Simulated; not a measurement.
## Optical response of BiBO4 (model structure)

Wanted: where BiBO4 (model structure) starts to absorb, how strongly, and its refractive index. The cell was made here by substitution or stacking, whether or not such a phase is known. It was built so: All As replaced by Bi in the I-4 structure of BAsO4.

Calculated with an electronic-structure code; DFT, PBE, plane-wave PAW, default files, scalar-relativistic, independent-particle optical response without local fields.

## 1. The starting structure

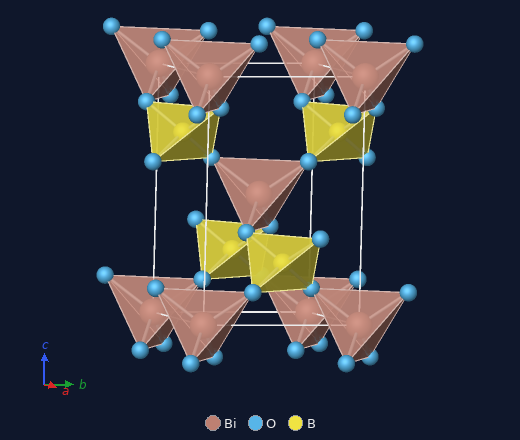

Start, viewed slightly off an axis; bismuth pink, oxygen blue, boron yellow. This picture shows the conventional cell, with its axes. Some periodic images of atoms are drawn too.

## 2. Relaxation

The structure was built or cut out here, so it is relaxed before any spectrum is computed.

This step: DFT, PBE, plane-wave PAW, default files, scalar-relativistic, relaxation.

input.yaml

```yaml
crystal:
  lattice:
    - [-2.3535758, 2.3535758, 3.58790964]
    - [2.3535758, -2.3535758, 3.58790964]
    - [2.3535758, 2.3535758, -3.58790964]
  atoms:
    - { symbol: Bi, position: [0.0, 0.0, 0.0] }
    - { symbol: O, position: [0.02, 0.6, 0.9] }
    - { symbol: O, position: [0.88, 0.98, 0.58] }
    - { symbol: O, position: [0.7, 0.12, 0.1] }
    - { symbol: O, position: [0.4, 0.3, 0.42] }
    - { symbol: B, position: [0.75, 0.25, 0.5] }
kpoints:
  mp_grid: { grid: [7, 7, 7] }
scf:
  occupations: { method: fermi_dirac, width: 0.05 }
hamiltonian:
  xc: pbe
  pseudopotentials: { kind: paw }
output:
  forces: true
  stress: true
relax:
  f_tol: 0.02
  max_steps: 50
  cell: {}
```

Command:

```console
> dft run input.yaml --threads 2 --pin off --max-ram 5120MiB --backend cpu --events-out ev --progress --plain --runs-dir out
```

Numbers of over 12 decimals in the logs are rounded to 6 here.

What it wrote:

```text
Engine: dft, x86_64-unknown-linux-gnu
Pseudopotentials: kind: paw
Pseudopotential: Bi, paw, valence charge 15, recommended cutoff 420 eV (normal), Bi.paw
Pseudopotential: O, paw, valence charge 6, recommended cutoff 420 eV (normal), O.paw
Pseudopotential: B, paw, valence charge 3, recommended cutoff 420 eV (normal), B.paw
Functional definition: PBE
  parameter kappa = 0.804
  parameter beta = 0.066725
  exchange = pbe_x(kappa = kappa, mu = beta*pi^2/3)
  correlation = pbe_c(beta = beta)
Crystal: 6 atoms, lattice volume = 79.498 Å³
Basis set: ecut = 420 eV, 1547 PW (Γ), exchange–correlation on 72×72×72 points (8 copies of the dense FFT grid, shifted against one another)
Bands: 27, of which v1, the nominal top of the filled ones, is band 21 counted from 1 (20 counted from 0)
Symmetry: 4 space group operations
Space group: I-4 (ITA 82), of the structure as read, at distance tolerance 4.3e-5 Å
k-points: 52 of 343 (time reversal used)
Non-local potential: Bi, projectors of the file, l = 0: 2, l = 1: 2, l = 2: 2, l = 3: 2
Non-local potential: O, projectors of the file, l = 0: 2, l = 1: 2, l = 2: 1
Non-local potential: B, projectors of the file, l = 0: 2, l = 1: 2, l = 2: 1
PAW form: soft (Blöchl's): semilocal exchange-correlation on the pseudo side does not see the compensation charge
PAW one-centre angular grid: Bi, 590 points (default); XC on 64 Gauss nodes
PAW one-centre angular grid: O, 110 points (default); XC on 64 Gauss nodes
PAW one-centre angular grid: B, 110 points (default); XC on 64 Gauss nodes
Initial density: superposition of atomic densities (neutral atoms: chi_scale 0, normalization atom), corrected by the library's trained network
Initial wavefunctions: pseudopotential atomic-orbital guess
Functional: x = pbe(κ = 0.804, μ = 0.219515), c = pbe(β = 0.066725)
SCF iter   1: F=—  HF=-14814.594298 eV  |F-HF|=—  |Δ(HF+E_count)|=         —  Δρ=2.95e-3  dr2=2.36e-3  ethr=1.77e-3  ⟨swp⟩=5.6  Hψ=6620  notcnv=0  defer=32
preconditioner: auto → none  [insulator: Δε(μ)=3.191 eV  Ē_g=19.282 eV  σ=0.050 eV  W_gap=1.00  n_scr=14 (ndim 8)  ℏωp=27.0 eV  f_vac=0.177  D(μ)=0.00/eV (n_scr^D=0)  ε∞_Penn≈3.0]
SCF iter   2: F=—  HF=-14814.598623 eV  |F-HF|=—  |Δ(HF+E_count)|=   4.33e-3  Δρ=1.47e-3  dr2=4.93e-4  ethr=5.61e-6  ⟨swp⟩=2.0  Hψ=3044  notcnv=0  defer=72
SCF iter   3: F=—  HF=-14814.600006 eV  |F-HF|=—  |Δ(HF+E_count)|=   1.38e-3  Δρ=3.58e-4  dr2=9.88e-5  ethr=1.17e-6  ⟨swp⟩=2.0  Hψ=2165  notcnv=0  defer=72
SCF iter   4: F=—  HF=-14814.600051 eV  |F-HF|=—  |Δ(HF+E_count)|=   4.51e-5  Δρ=7.92e-5  dr2=3.62e-6  ethr=2.35e-7  ⟨swp⟩=2.1  Hψ=1986  notcnv=0  defer=72
SCF iter   5: F=—  HF=-14814.600052 eV  |F-HF|=—  |Δ(HF+E_count)|=   7.03e-7  Δρ=3.25e-5  dr2=3.96e-7  ethr=8.61e-9  ⟨swp⟩=2.0  Hψ=2218  notcnv=0  defer=72
SCF iter   6: F=-14814.600052 eV  HF=-14814.600052 eV  |F-HF|=3.66e-9  |Δ(HF+E_count)|=   3.16e-7  Δρ=1.19e-5  dr2=7.70e-8  ethr=2.38e-10  ⟨swp⟩=5.8  Hψ=5946  notcnv=0
SCF 1 converged in 6 iterations: F = -14814.600052 eV  dr2 = 7.70e-8
  greatest PAW one-centre occupation: 0.993 electrons in one spin orbital (limit 2), on the Bi atom at site 0 (counted from 0), in its partial waves of l = 2
relax step   1: F+E_penalty+E_count = -14814.60005233 eV  Δ(F+E_penalty+E_count) = +0.000e0 eV  max|allowed force component| = 9.600e0 eV/Å  Δτ_max = 0.0000 Å  P = +43.395 GPa  Ω = 79.498 Å³  (6 SCF iters, dr2 threshold 1.00e-7 eV, accepted)
Crystal: 6 atoms, lattice volume = 89.661 Å³
Basis set: ecut = 420 eV, 1769 PW (Γ), exchange–correlation on 72×72×72 points (8 copies of the dense FFT grid, shifted against one another)
Initial density: handed on by an earlier stage of this run
Initial wavefunctions: those handed on with the density
iter 1 solved again at ethr=2.81e-3 eV; its pass at ethr=3.10e-3 eV (dr2=1.18e0 eV) is discarded
SCF iter   1: F=—  HF=-14819.927634 eV  |F-HF|=—  |Δ(HF+E_count)|=         —  Δρ=4.52e-2  dr2=1.18e0  ethr=2.81e-3  ⟨swp⟩=1.1  Hψ=9488  notcnv=0
preconditioner: auto → none  [insulator: Δε(μ)=1.796 eV  Ē_g=17.761 eV  σ=0.050 eV  W_gap=1.00  n_scr=14 (ndim 8)  ℏωp=25.4 eV  f_vac=0.246  D(μ)=0.00/eV (n_scr^D=0)  ε∞_Penn≈3.0]
SCF iter   2: F=—  HF=-14819.605372 eV  |F-HF|=—  |Δ(HF+E_count)|=   3.22e-1  Δρ=1.98e-2  dr2=1.36e-1  ethr=2.81e-3  ⟨swp⟩=3.0  Hψ=2559  notcnv=0
SCF iter   3: F=—  HF=-14819.581406 eV  |F-HF|=—  |Δ(HF+E_count)|=   2.40e-2  Δρ=8.21e-3  dr2=1.74e-2  ethr=3.23e-4  ⟨swp⟩=2.0  Hψ=2475  notcnv=0  defer=55
SCF iter   4: F=—  HF=-14819.584541 eV  |F-HF|=—  |Δ(HF+E_count)|=   3.14e-3  Δρ=3.33e-3  dr2=3.74e-3  ethr=4.15e-5  ⟨swp⟩=2.4  Hψ=2449  notcnv=0  defer=93
SCF iter   5: F=—  HF=-14819.584567 eV  |F-HF|=—  |Δ(HF+E_count)|=   2.59e-5  Δρ=7.59e-4  dr2=1.07e-4  ethr=8.91e-6  ⟨swp⟩=2.0  Hψ=1893  notcnv=0  defer=93
SCF iter   6: F=—  HF=-14819.584679 eV  |F-HF|=—  |Δ(HF+E_count)|=   1.12e-4  Δρ=1.19e-4  dr2=3.61e-6  ethr=2.54e-7  ⟨swp⟩=2.9  Hψ=2495  notcnv=0  defer=93
SCF iter   7: F=-14819.584683 eV  HF=-14819.584682 eV  |F-HF|=6.17e-8  |Δ(HF+E_count)|=   3.67e-6  Δρ=1.48e-5  dr2=6.20e-8  ethr=1.43e-9  ⟨swp⟩=5.0  Hψ=5436  notcnv=0
SCF 2 converged in 7 iterations: F = -14819.584683 eV  dr2 = 6.20e-8
  greatest PAW one-centre occupation: 0.991 electrons in one spin orbital (limit 2), on the Bi atom at site 0 (counted from 0), in its partial waves of l = 2
relax step   2: F+E_penalty+E_count = -14819.58468254 eV  Δ(F+E_penalty+E_count) = -4.985e0 eV  max|allowed force component| = 1.835e0 eV/Å  Δτ_max = 0.1552 Å  P = +3.513 GPa  Ω = 89.661 Å³  energy of the carried Pulay correction = -4.240e-2 eV  (7 SCF iters, dr2 threshold 6.00e-7 eV, accepted)
Crystal: 6 atoms, lattice volume = 87.674 Å³
Basis set: ecut = 420 eV, 1729 PW (Γ), exchange–correlation on 72×72×72 points (8 copies of the dense FFT grid, shifted against one another)
iter 1 solved again at ethr=2.17e-4 eV; its pass at ethr=3.10e-3 eV (dr2=9.10e-2 eV) is discarded
SCF iter   1: F=—  HF=-14819.915505 eV  |F-HF|=—  |Δ(HF+E_count)|=         —  Δρ=1.73e-2  dr2=9.38e-2  ethr=2.17e-4  ⟨swp⟩=2.5  Hψ=8233  notcnv=0
preconditioner: auto → none  [insulator: Δε(μ)=1.467 eV  Ē_g=17.785 eV  σ=0.050 eV  W_gap=1.00  n_scr=14 (ndim 8)  ℏωp=25.7 eV  f_vac=0.193  D(μ)=0.00/eV (n_scr^D=0)  ε∞_Penn≈3.1]
SCF iter   2: F=—  HF=-14819.895558 eV  |F-HF|=—  |Δ(HF+E_count)|=   1.99e-2  Δρ=7.26e-3  dr2=9.64e-3  ethr=2.17e-4  ⟨swp⟩=2.3  Hψ=2352  notcnv=0
SCF iter   3: F=—  HF=-14819.896534 eV  |F-HF|=—  |Δ(HF+E_count)|=   9.76e-4  Δρ=3.10e-3  dr2=1.39e-3  ethr=2.30e-5  ⟨swp⟩=3.0  Hψ=2458  notcnv=0
SCF iter   4: F=—  HF=-14819.897061 eV  |F-HF|=—  |Δ(HF+E_count)|=   5.27e-4  Δρ=4.80e-4  dr2=8.84e-5  ethr=3.30e-6  ⟨swp⟩=3.0  Hψ=2447  notcnv=0
SCF iter   5: F=—  HF=-14819.897066 eV  |F-HF|=—  |Δ(HF+E_count)|=   5.41e-6  Δρ=2.31e-4  dr2=3.74e-5  ethr=2.10e-7  ⟨swp⟩=2.0  Hψ=2235  notcnv=0
SCF iter   6: F=—  HF=-14819.897058 eV  |F-HF|=—  |Δ(HF+E_count)|=   8.82e-6  Δρ=6.33e-5  dr2=2.02e-6  ethr=8.91e-8  ⟨swp⟩=2.9  Hψ=2125  notcnv=0
SCF iter   7: F=-14819.897057 eV  HF=-14819.897057 eV  |F-HF|=2.69e-8  |Δ(HF+E_count)|=   2.02e-7  Δρ=1.11e-5  dr2=5.53e-8  ethr=1.43e-9  ⟨swp⟩=5.0  Hψ=5102  notcnv=0
SCF 3 converged in 7 iterations: F = -14819.897057 eV  dr2 = 5.53e-8
relax step   3: F+E_penalty+E_count = -14819.89705742 eV  Δ(F+E_penalty+E_count) = -3.124e-1 eV  max|allowed force component| = 5.182e-1 eV/Å  Δτ_max = 0.0725 Å  P = +3.559 GPa  Ω = 87.674 Å³  energy of the carried Pulay correction = -3.451e-2 eV  (7 SCF iters, dr2 threshold 6.00e-7 eV, accepted)
[... from here on, the SCF cycles and remarks between the steps are left out ...]
relax step   4: F+E_penalty+E_count = -14819.98299113 eV  Δ(F+E_penalty+E_count) = -8.593e-2 eV  max|allowed force component| = 2.025e-1 eV/Å  Δτ_max = 0.0587 Å  P = +1.060 GPa  Ω = 86.735 Å³  energy of the carried Pulay correction = -3.072e-2 eV  (6 SCF iters, dr2 threshold 6.00e-7 eV, accepted)
relax step   5: F+E_penalty+E_count = -14819.99618983 eV  Δ(F+E_penalty+E_count) = -1.320e-2 eV  max|allowed force component| = 5.139e-2 eV/Å  Δτ_max = 0.0281 Å  P = +0.449 GPa  Ω = 85.594 Å³  energy of the carried Pulay correction = -2.605e-2 eV  (6 SCF iters, dr2 threshold 6.00e-7 eV, accepted)
relax step   6: F+E_penalty+E_count = -14819.99496343 eV  Δ(F+E_penalty+E_count) = +1.226e-3 eV  max|allowed force component| = 1.428e-2 eV/Å  Δτ_max = 0.0072 Å  P = +0.010 GPa  Ω = 86.199 Å³  energy of the carried Pulay correction = -2.854e-2 eV  (4 SCF iters, dr2 threshold 5.14e-7 eV, accepted)
relax step   7: F+E_penalty+E_count = -14819.99483582 eV  Δ(F+E_penalty+E_count) = +1.276e-4 eV  max|allowed force component| = 1.151e-2 eV/Å  Δτ_max = 0.0028 Å  P = +0.005 GPa  Ω = 86.283 Å³  energy of the carried Pulay correction = -2.888e-2 eV  (5 SCF iters, dr2 threshold 4.74e-8 eV, accepted)
relax step   8: F+E_penalty+E_count = -14819.99482076 eV  Δ(F+E_penalty+E_count) = +1.505e-5 eV  max|allowed force component| = 1.001e-3 eV/Å  Δτ_max = 0.0009 Å  P = -0.004 GPa  Ω = 86.309 Å³  energy of the carried Pulay correction = -2.899e-2 eV  (5 SCF iters, dr2 threshold 1.98e-8 eV, accepted)
relax step   9: F+E_penalty+E_count = -14820.03935093 eV  Δ(F+E_penalty+E_count) = -4.453e-2 eV  max|allowed force component| = 4.443e-3 eV/Å  Δτ_max = 0.0000 Å  P = +0.724 GPa  Ω = 86.309 Å³  stress off target by 8.91e-1 GPa  SCF on the basis re-selected at this cell (its energy is not comparable with the rows above)  (7 SCF iters)
relax step  10: F+E_penalty+E_count = -14820.03937721 eV  Δ(F+E_penalty+E_count) = -2.628e-5 eV  max|allowed force component| = 3.417e-3 eV/Å  Δτ_max = 0.0166 Å  P = +0.186 GPa  Ω = 87.641 Å³  energy of the carried Pulay correction = -5.074e-3 eV  (5 SCF iters, dr2 threshold 6.00e-7 eV, accepted)
relax step  11: F+E_penalty+E_count = -14820.03830939 eV  Δ(F+E_penalty+E_count) = +1.068e-3 eV  max|allowed force component| = 2.738e-3 eV/Å  Δτ_max = 0.0082 Å  P = -0.009 GPa  Ω = 88.141 Å³  energy of the carried Pulay correction = -6.988e-3 eV  (5 SCF iters, dr2 threshold 1.94e-7 eV, accepted)
relax step  12: F+E_penalty+E_count = -14820.04628281 eV  Δ(F+E_penalty+E_count) = -7.973e-3 eV  max|allowed force component| = 2.290e-3 eV/Å  Δτ_max = 0.0000 Å  P = +0.059 GPa  Ω = 88.141 Å³  stress off target by 1.21e-1 GPa  SCF on the basis re-selected at this cell (its energy is not comparable with the rows above)  (6 SCF iters)
relax step  13: F+E_penalty+E_count = -14820.04611342 eV  Δ(F+E_penalty+E_count) = +1.694e-4 eV  max|allowed force component| = 1.459e-3 eV/Å  Δτ_max = 0.0043 Å  P = +0.000 GPa  Ω = 88.299 Å³  energy of the carried Pulay correction = -4.820e-4 eV  (6 SCF iters, dr2 threshold 3.64e-8 eV, accepted)
iter 1 solved again at ethr=1.07e-7 eV; its pass at ethr=3.10e-3 eV (dr2=4.49e-5 eV) is discarded
SCF iter   1: F=—  HF=-14820.046579 eV  |F-HF|=—  |Δ(HF+E_count)|=         —  Δρ=8.56e-5  dr2=3.14e-7  ethr=1.07e-7  ⟨swp⟩=4.1  Hψ=11029  notcnv=0
preconditioner: auto → none  [insulator: Δε(μ)=1.165 eV  Ē_g=17.467 eV  σ=0.050 eV  W_gap=1.00  n_scr=14 (ndim 8)  ℏωp=25.6 eV  f_vac=0.184  D(μ)=0.00/eV (n_scr^D=0)  ε∞_Penn≈3.1]
SCF iter   2: F=—  HF=-14820.046718 eV  |F-HF|=—  |Δ(HF+E_count)|=   1.39e-4  Δρ=4.25e-5  dr2=7.99e-8  ethr=7.47e-10  ⟨swp⟩=2.1  Hψ=2228  notcnv=0
SCF iter   3: F=—  HF=-14820.046763 eV  |F-HF|=—  |Δ(HF+E_count)|=   4.56e-5  Δρ=1.08e-5  dr2=6.61e-8  ethr=1.90e-10  ⟨swp⟩=2.0  Hψ=2237  notcnv=0
SCF iter   4: F=—  HF=-14820.046764 eV  |F-HF|=—  |Δ(HF+E_count)|=   7.43e-7  Δρ=1.36e-6  dr2=3.53e-10  ethr=1.57e-10  ⟨swp⟩=2.0  Hψ=1976  notcnv=0
SCF iter   5: F=-14820.046764 eV  HF=-14820.046764 eV  |F-HF|=8.26e-10  |Δ(HF+E_count)|=   2.37e-8  Δρ=3.70e-7  dr2=5.86e-11  ethr=1.00e-12  ⟨swp⟩=5.9  Hψ=5864  notcnv=0
SCF 14 converged in 5 iterations: F = -14820.046764 eV  dr2 = 5.86e-11
relax step  14: F+E_penalty+E_count = -14820.04676420 eV  Δ(F+E_penalty+E_count) = -6.508e-4 eV  max|allowed force component| = 1.550e-3 eV/Å  Δτ_max = 0.0000 Å  P = +0.003 GPa  Ω = 88.299 Å³  stress off target by 4.40e-2 GPa  SCF on the basis re-selected at this cell (its energy is not comparable with the rows above)  (5 SCF iters)
basis re-selected at this cell: Δ(F+E_penalty+E_count) = -6.508e-4 eV, ΔP = +0.002 GPa vs the last step (what re-selecting the basis moved, of the pressure what is left beyond the Pulay correction that the steps carried, after the strain that the cell walked since its last selection, with what the two solves' SCF thresholds leave and, on support functions, any second-order correction that the steps lacked; it is no m [...]
SCF converged after 5 iterations
Free energy (F): -14820.046764 eV
Harris-Foulkes:  -14820.046764 eV  (|F-HF|=8.26e-10)
Internal energy: -14820.046764 eV  (E = F + TS)
E sigma→0 (E₀):  -14820.046764 eV
Entropy (-TS):   -0.000001 eV (-0.000 meV/atom)
Fermi energy:    4.272047 eV
--- Per-component energies (eV) ---
  E_band       = -276.798481
  E_kinetic    = 1047.148087
  E_local      = -3685.589835  (includes V_loc(G=0)·N_el)
  E_nonlocal   = 771.287767
  E_hartree    = 1290.592768
  E_xc         = -473.135834
  E_vxc        = -552.108804  (∫ρ·V_xc dr)
  E_paw        = -11379.161239  (= ΣΔE_a)
  E_vpaw       = -438.730626  (= ΣTr[D̂ρ^β])
  E_aug_tail   = 0.009351  (compensation charges beyond the density's cutoff)
  E_ewald      = -2391.197829
  E_smearing   = -0.000001  (= −TS)
  E_closure    = -0.000000  (closes the sum)
  Σ components = -14820.046764   (vs F -14820.046764, Δ=0.00e0)
--- Forces (eV/Å), atoms counted from 1 ---
  atom   1  Bi    -0.00000000     0.00000000     0.00000000
  atom   2  O     -0.00155027    -0.00016256    -0.00023558
  atom   3  O      0.00016256    -0.00155027     0.00023558
  atom   4  O      0.00155027     0.00016256    -0.00023558
  atom   5  O     -0.00016256     0.00155027     0.00023558
  atom   6  B     -0.00000000     0.00000000     0.00000000
  max |Σ_I F_I| component: 9.02e-17 eV/Å
--- Stress (GPa, compression-positive) ---
        0.025983       0.000015      -0.000000
       -0.000015       0.025983      -0.000000
       -0.000000      -0.000000      -0.043994
  P = ⅓ Tr σ = 0.0027 GPa (0.027 kbar)
--- Relaxed structure (11 steps of the walk, 11 accepted, 3 SCFs on fresh bases) ---
  F+E_penalty+E_count = -14820.04676420 eV   max|allowed force component| = 1.550e-3 eV/Å   (the final SCF, on the basis selected at the relaxed cell)
  cell:  # Å, volume = 88.2992 Å³
    - [-2.497235, 2.497235, 3.539794]
    - [2.497235, -2.497235, 3.539794]
    - [2.497235, 2.497235, -3.539794]
  atoms:
    - { symbol: Bi, position: [3.828318142700889e-19, -3.3359306300284266e-19, -3.9396170411325034e-19] }
    - { symbol: O, position: [0.030398, 0.542846, 0.858991] }
    - { symbol: O, position: [0.828594, 0.969602, 0.512448] }
    - { symbol: O, position: [0.683855, 0.171406, 0.141009] }
    - { symbol: O, position: [0.457154, 0.316145, 0.487552] }
    - { symbol: B, position: [0.750000, 0.25, 0.500000] }
```

It took 44 s on 2 threads of Intel Xeon 6975P-C (Granite Rapids), shared host; peak memory 0.46 GiB.

The steps of the relaxation:

```
step  energy less that of the first step (eV)  largest force component (eV/Å)  pressure (GPa)  volume (Å³)
   1                                   0.0000                          9.5996           43.40        79.50
   2                                  -4.9846                          1.8352            3.51        89.66
   3                                  -5.2970                          0.5182            3.56        87.67
   4                                  -5.3829                          0.2025            1.06        86.74
   5                                  -5.3961                          0.0514            0.45        85.59
   6                                  -5.3949                          0.0143            0.01        86.20
   7                                  -5.3948                          0.0115            0.01        86.28
   8                                  -5.3948                          0.0010            0.00        86.31
  9*                                  -5.4393                          0.0044            0.72        86.31
  10                                  -5.4393                          0.0034            0.19        87.64
  11                                  -5.4383                          0.0027           -0.01        88.14
 12*                                  -5.4462                          0.0023            0.06        88.14
  13                                  -5.4461                          0.0015            0.00        88.30
 14*                                  -5.4467                          0.0015            0.00        88.30
```

Relaxation steps marked * repeat the geometry before them on a plane-wave basis chosen anew for their cell, so energy and pressure can jump there.

The run keeps the 4 symmetry operations that it works with, so distortions that break them were not tested.

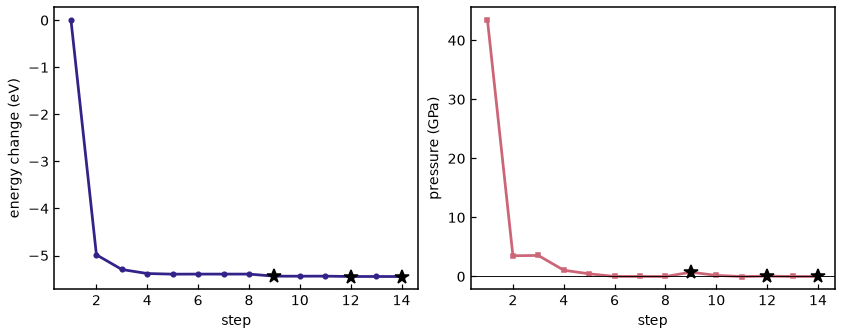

Energy and pressure along the relaxation. Stars mark steps on a basis chosen anew.

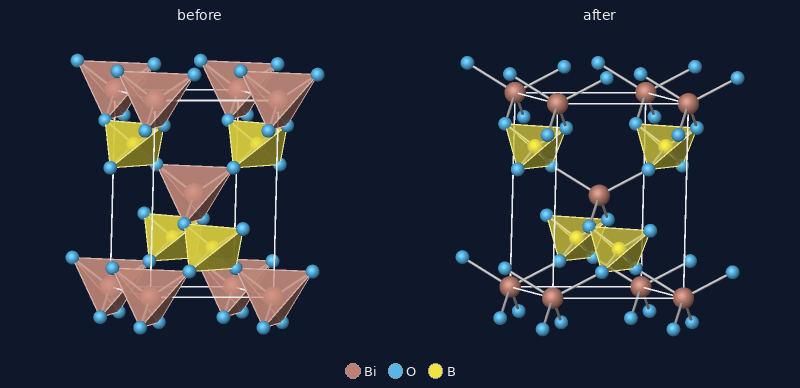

The structure before and after the relaxation, drawn at the same scale.

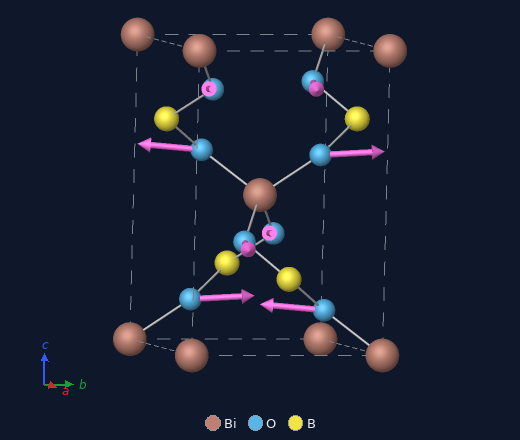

Displacements in the relaxation, exaggerated, measured against the changing cell; the longest in the cell stands for 0.28 Å. Bonds to atoms that aren't drawn are left out. Some periodic images of atoms are drawn too.

```
conventional cell, symmetrised  before  after   change
                         a (Å)   4.707  4.994   +6.1 %
                         b (Å)   4.707  4.994   +6.1 %
                         c (Å)   7.176  7.080   -1.3 %
              volume (Å³/atom)   13.25  14.72  +11.1 %
```

The atoms that moved most (Å, as changes of fractional coordinates times the final cell):

```
atom      dx      dy      dz  length
  O5   0.066   0.271   0.020   0.280
  O4   0.271  -0.066  -0.020   0.280
  O3  -0.066  -0.271   0.020   0.280
  O2  -0.271   0.066  -0.020   0.280
```

Final coordinates:

```xyz
6
Lattice="-2.4972 2.4972 3.5398 2.4972 -2.4972 3.5398 2.4972 2.4972 -3.5398" Properties=species:S:1:pos:R:3 pbc="T T T"
Bi    0.0000    0.0000    0.0000
O     3.4248    0.8654   -1.0115
O     1.6318    0.9276    4.5513
O    -0.9276    1.6318    2.5283
O     0.8654    1.5697    1.0115
B     0.0000    2.4972    1.7699
```

The relaxation ends with a largest force component of 0.0015 eV/Å and a pressure of 0.00 GPa.

[end of part 1 of 3]

[Logs are printed without paths, hosts, clocks, repeated set-up lines and the standing remarks that a program may print on its own settings, such as how far it seeks lower states.]

[Hosts, paths, dates, database ids (printed as entryN), source tags and the programs' standing remarks are cut or masked in the printed files.]
